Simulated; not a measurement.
# PbSe (Clausthalite, Fm-3m) under uniaxial strain along [001], part 3 of 3

Aim: how do the optical modes of PbSe (Clausthalite, Fm-3m) shift and split under this strain?

DFT PBE, scalar-relativistic, plane waves, PAW; PAW set soft_1.

So far, mean high-frequency dielectric constant: step 4 (modes at rest) 20.0; step 6 (strain 4 %) 19.3.

In doubt: the program warns that the response may not be converged on this k-mesh (step 8), which bears on the force constants and all frequencies.

## 8. Modes of this member: uniaxial strain of -4 % along [001]

The zone-centre modes follow for uniaxial strain of -4 % along [001], with the response to a field.

File input.yaml:

```yaml
crystal:
  lattice:
    - [0.0, 3.1213816055, 2.9845428916]
    - [3.1213816055, 0.0, 2.9845428916]
    - [3.1213816055, 3.1213816055, 0.0]
  atoms:
    - { symbol: Se, position: [0.5, 0.5, 0.5] }
    - { symbol: Pb, position: [0.0, 0.0, 0.0] }
kpoints:
  mp_grid: { grid: [16, 16, 16] }
hamiltonian:
  xc: pbe
  pseudopotentials: { kind: paw, paw: { folder: soft_1 } }
scf:
  occupations: { method: fixed }
output:
  eigenvalues: true
phonons:
  method: dfpt
  dielectric: true
  rigid_motions: translations
```

Started as:

```sh
$ dft run input.yaml --threads 4 --pin off --max-ram 10240MiB --backend cpu --events-out ev --progress --plain --runs-dir out
```

Numbers of over 12 decimals in the logs are rounded to 6 here.

The program printed:

```text
[...]
Crystal: 2 atoms, lattice volume = 58.157 Å³
Basis set: ecut = 420 eV, 1153 PW (Γ), exchange–correlation on 60×60×60 points (8 copies of the dense FFT grid, shifted against one another)
Bands: 19, of which v1, the nominal top of the filled ones, is band 15 counted from 1 (14 counted from 0)
Symmetry: 16 space group operations
k-points: 1098 of 4096 (irreducible under 2 space group operations, time reversal used)
[...]
optical modes at Γ + LO–TO along q̂ = [1.0000, 0.0000, 0.0000]:
      ω (cm⁻¹)  modes    IR ((D/Å)²/amu)
[...]
optical modes at Γ + LO–TO along q̂ = [0.0000, 1.0000, 0.0000]:
      ω (cm⁻¹)  modes    IR ((D/Å)²/amu)
[...]
84.42      1            11.8573
        122.03      1             8.2491
  optical modes at Γ + LO–TO along q̂ = [0.0000, 0.0000, 1.0000]:
      ω (cm⁻¹)  modes    IR ((D/Å)²/amu)
         17.48      2            16.4982
        158.85      1            11.8573
[key lines of the parts left out:]
SCF converged after 9 iterations
Free energy (F): -17379.010554 eV
Fermi energy:    8.767132 eV
```

Run time: 11 min. Hardware: 4 threads of AMD EPYC (Zen 3), shared host; peak memory 5 GiB; 41 min of CPU time.

This step gave:

```
sum-rule residual before enforcement                    : 3.49e-4 eV/Å²
miss of the charge sum rule                             : 8.43e-4 e
estimated error of the dielectric tensor                : 0.07718
estimated error of the Born charges                     : 0.01936 e
highest optical mode at the zone centre (no LO-TO term) : 84.42 cm⁻¹
lowest optical zone-centre mode                         : 17.48 cm⁻¹
mean high-frequency dielectric constant                 : 21.83
largest Born charge (third of the trace)                : -4.821 e
mean static dielectric constant                         : 702.6
top of the zone-centre spectrum with the field          : 158.8 cm⁻¹
```

Without the LO-TO term. Patterns of degenerate modes are one choice out of their space. Modes at Γ, with each element's share of the kinetic energy:

| mode | frequency (cm⁻¹) | symmetry | Se % | Pb % |
| --- | --- | --- | --- | --- |
| 1 | 0.0 | acoustic | 28 | 72 |
| 2 | 0.0 | acoustic | 28 | 72 |
| 3 | 0.0 | acoustic | 28 | 72 |
| 4 | 17.5 | Eu | 72 | 28 |
| 5 | 17.5 | Eu | 72 | 28 |
| 6 | 84.4 | A2u | 72 | 28 |

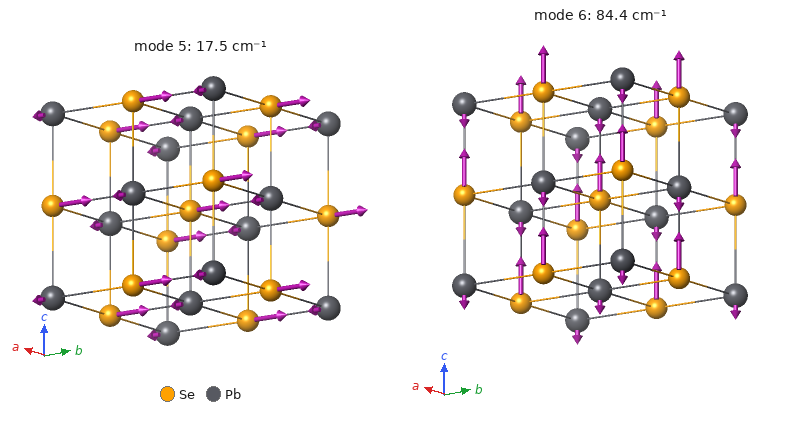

Displacement patterns of modes 5 and 6 at Γ; arrows are exaggerated. Some periodic images of atoms are drawn too.

Transverse modes. Lines of the infrared spectrum (strongest = 100):

| position (cm⁻¹) | label | relative intensity |
| --- | --- | --- |
| 18 | Eu | 100 |
| 84 | A2u | 72 |

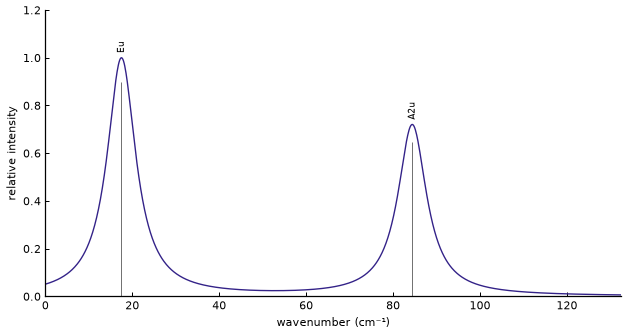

The infrared spectrum, broadened with Lorentzians of width 8 cm⁻¹; bars mark the lines.

Without the LO-TO term the lowest optical mode is real, 17.5 cm⁻¹, and the highest lies at 84.4 cm⁻¹.

The log warns of the k mesh: “the force constants stand on the 16×16×16 k-mesh, whose period is 11.97 times the interband length at k = (0.0000, 0.0000, -0.5000), direct gap 0.281 eV, under 14: take them and everything formed from them as unconverged”. So the frequencies of this run count as unconverged too.

## 9. All members side by side

The members are set side by side, also those not shown above.

Stress is positive in compression; energies are extrapolated to zero smearing, and E0 is that at rest; the axis is the direction of the strain; imaginary frequencies occur in the series; the edges not held and the atoms are relaxed in each cell. State of the crystal along the series:

| strain (%) | stress along the axis (GPa) | free strain along [100] (%) | free strain along [010] (%) | E - E0 (meV/atom) | gap on mesh (eV) | ε∞ along the axis | ε∞ across the axis, mean | ε0 along the axis | ε0 across the axis, mean | largest Born charge in size, a third of the trace (e) | top mode with the field, highest of q along x, y and z (cm⁻¹) |
| --- | --- | --- | --- | --- | --- | --- | --- | --- | --- | --- | --- |
| -4 | 5.875 | 0.4015 | 0.4015 | 20.36 | 0.2809 | 24.02 | 20.74 | 85.04 | 1011 | 4.821 | 158.8 |
| -3 | 4.129 | 0.2995 | 0.2995 | 10.95 | 0.3345 | 22.76 | 20.41 | 98.69 | 588.2 | 4.822 | 152.3 |
| -2 | 2.58 | 0.1994 | 0.1994 | 4.655 | 0.3783 | 21.73 | 20.21 | 123.3 | 456.4 | 4.82 | 145.6 |
| -1 | 1.21 | 0.1007 | 0.1007 | 1.116 | 0.4133 | 20.82 | 20.09 | 176.6 | 396.5 | 4.819 | 139 |
| 0 | 0.004046 | 0 | 0 | 0 | 0.4402 | 20.04 | 20.04 | 364.2 | 364.2 | 4.815 | 132.4 |
| 1 | -1.054 | -0.09328 | -0.09328 | 1.008 | 0.4604 | 19.33 | 20.02 | - | - | 4.811 | 133.8 |
| 2 | -1.977 | -0.1893 | -0.1893 | 3.861 | 0.4743 | 18.68 | 20.03 | - | - | 4.808 | 134.9 |
| 3 | -2.776 | -0.2848 | -0.2848 | 8.314 | 0.4828 | 18.09 | 20.07 | - | - | 4.807 | 135.9 |
| 4 | -3.463 | -0.38 | -0.38 | 14.14 | 0.4867 | 17.53 | 20.12 | - | - | 4.807 | 136.8 |

Without the LO-TO term; optical modes are counted from below at rest and tracked from member to member by their patterns, and modes that stay within 0.3 cm⁻¹ of each other stand once; labels, where given, are those at rest; imaginary frequencies occur in the series; the edges not held and the atoms are relaxed in each cell. Optical modes along the series:

| strain (%) | optical mode 1 T1u, singlet (cm⁻¹) | optical mode 2 T1u, doublet (cm⁻¹) |
| --- | --- | --- |
| -4 | 84.42 | 17.48 |
| -3 | 73.13 | 23.4 |
| -2 | 61.12 | 27.02 |
| -1 | 47.73 | 29.41 |
| 0 | 31.06 | 31.06 |
| 1 | -14.77 | 31.98 |
| 2 | -35.77 | 32.51 |
| 3 | -47.23 | 32.67 |
| 4 | -55.5 | 32.5 |

Value and slope at zero strain of a cubic (a lower polynomial where under five rows exist) through the rows within 2 % of rest. Slopes at rest:

| mode | frequency (cm⁻¹) | shift per percent of strain (cm⁻¹) | shift per GPa of compressive stress (cm⁻¹) |
| --- | --- | --- | --- |
| optical mode 2 T1u, doublet | 31 | 1.26 | -1.11 |

## 10. Summary of results

* members: 9
* highest optical mode at the zone centre (no LO-TO term), at rest: 31.06 cm⁻¹
* Young’s modulus along [001]: 113 GPa
* optical mode 2 T1u, doublet, shift per percent: 1.26 cm⁻¹

**Reading.** The stress changes by 1.13 GPa for each percent, a Young’s modulus of 113 GPa along [001]. For each percent the free edge responds with -0.10 %. The strain lowers the symmetry: the level at 31.1 cm⁻¹ splits, into 84.4 and 17.5 cm⁻¹ at -4 %. Within 2 % of rest optical mode 2 T1u, doublet bends away from a straight line, so a single slope holds only near rest. A mode is imaginary at strain (%) 1, 2, 3 and 4, where this structure is not a minimum. With the field response the log warns that the k mesh is coarse for the force constants too, so the frequencies are to be taken as unconverged. These are harmonic frequencies at zero temperature: anharmonic shifts, linewidths and thermal expansion are left out. Spin-orbit coupling is left out, which can matter for the heavy elements here. Only the zone centre was solved, so an instability at another wavevector cannot show here.

[Logs are printed without paths, hosts, clocks, repeated set-up lines and the standing remarks that a program may print on its own settings, such as how far it seeks lower states.]

[Hosts, paths, dates, database ids (printed as entryN), source tags and the programs' standing remarks are cut or masked in the printed files.]
